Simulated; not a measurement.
# Run report: C₂H₄Mg, single-point calculation

C₂H₄Mg, SMILES C=[CH][MgH], computed with RHF-CCSD(T), frozen core/def2-TZVPP.

The geometry is a minimum found at another level. The geometry comes from this level: PBE0-D4/def2-TZVP.

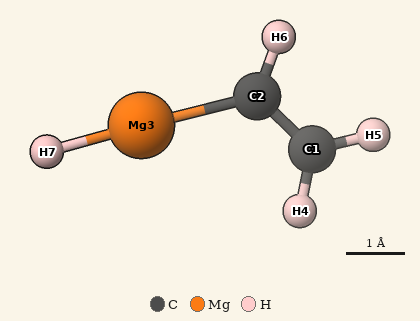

*The structure as given in the input (ball-and-stick view, seen on its broad side; atoms are numbered from 1 in the order of the input). Sticks mark near contacts.*

Bond lengths as drawn: C–C 1.34 Å, C–H 1.09 Å, C–Mg 2.07 Å and H–Mg 1.70 Å.

Summary:

| quantity | value |
| --- | --- |
| outcome | converged |
| total energy | −7570.9925 eV |
| mean-field energy | −7555.0788 eV |
| CCSD correlation | −15.4045 eV |
| (T) correction | −0.5092 eV |
| T1 diagnostic | 0.010 |
| SCF solution under orbital rotations | stable |
| hardware | 2 threads of Intel Xeon @ 2.50GHz, 11 GiB of memory available, shared host |
| wall time | 27 s (CPU time 52 s) |
| peak memory | 1.1 GiB |

The input:
```yaml
crystal:
  periodic: [false, false, false]
  atoms:
    - {symbol: C, position_ang: [-1.073557, 0.532905, -0.312372]}
    - {symbol: C, position_ang: [-0.039271, 0.335939, 0.512096]}
    - {symbol: Mg, position_ang: [1.505345, -0.972850, 0.064893]}
    - {symbol: H, position_ang: [-1.172035, 0.020630, -1.269581]}
    - {symbol: H, position_ang: [-1.892511, 1.218415, -0.089102]}
    - {symbol: H, position_ang: [-0.083868, 0.923051, 1.433691]}
    - {symbol: H, position_ang: [2.755898, -2.058081, -0.339635]}
basis:
  gaussian: {orbitals: def2-TZVPP}
correlation: {method: ccsd_t}
```

Run as:
```bash
dft run in.yaml --threads 2 --pin off --events-out ev --progress --plain --max-ram 4352MiB
```

The program's output:
```
Functional definition: HF
  name "HF"
  cite "Fock, Z. Phys. 61, 126 (1930) doi:10.1007/BF01340294"
  parent pbe
  exchange = exact_x
  correlation = 0
958 factors; integrals over basis functions are off by at most 1.4e-3 eV
mean field evaluation 1: about -7552.5276 eV, gradient 2.9e1 eV
mean field evaluation 2: about -7552.5312 eV, gradient 2.9e1 eV
mean field evaluation 4: about -7555.0457 eV, gradient 2.7e0 eV
mean field evaluation 8: about -7555.0787 eV, gradient 1.7e-1 eV
mean field evaluation 16: about -7555.0761 eV, gradient 4.5e-1 eV
mean field -7555.07878337 eV, -277.6440242727 hartree, gradient 3.1e-6 eV, S^2 0.000000; 0 other end points of the search recorded, 0 dependent functions left out
3 core orbitals not correlated: weight in the atoms' cores, before any rotation towards them, 1.000 or more for the frozen orbitals, at most 0.000 for the correlated occupied ones
reference -7555.07878337 eV, -277.6440242727 hartree; 11, 11 occupied and 136, 136 virtual orbitals, 958 factors
second order -14.50095541 eV of doubles, -0.00000000 eV of singles
cycle   1  -14.99173273 eV  change   -4.9e-1 eV  update   7.7e-2
cycle   2  -15.34970015 eV  change   -3.6e-1 eV  update   2.6e-2
cycle   3  -15.40700571 eV  change   -5.7e-2 eV  update   1.1e-2
cycle   4  -15.40385066 eV  change    3.2e-3 eV  update   3.5e-3
cycle   5  -15.40454410 eV  change   -6.9e-4 eV  update   1.1e-3
cycle   6  -15.40464765 eV  change   -1.0e-4 eV  update   3.5e-4
cycle   7  -15.40455465 eV  change    9.3e-5 eV  update   1.3e-4
cycle   8  -15.40454740 eV  change    7.2e-6 eV  update   5.2e-5
cycle   9  -15.40454439 eV  change    3.0e-6 eV  update   1.6e-5
perturbative correction -0.50915136 eV, -0.0187109674 hartree
Total energy: -7570.99247913 eV, -278.2288418048 hartree
```
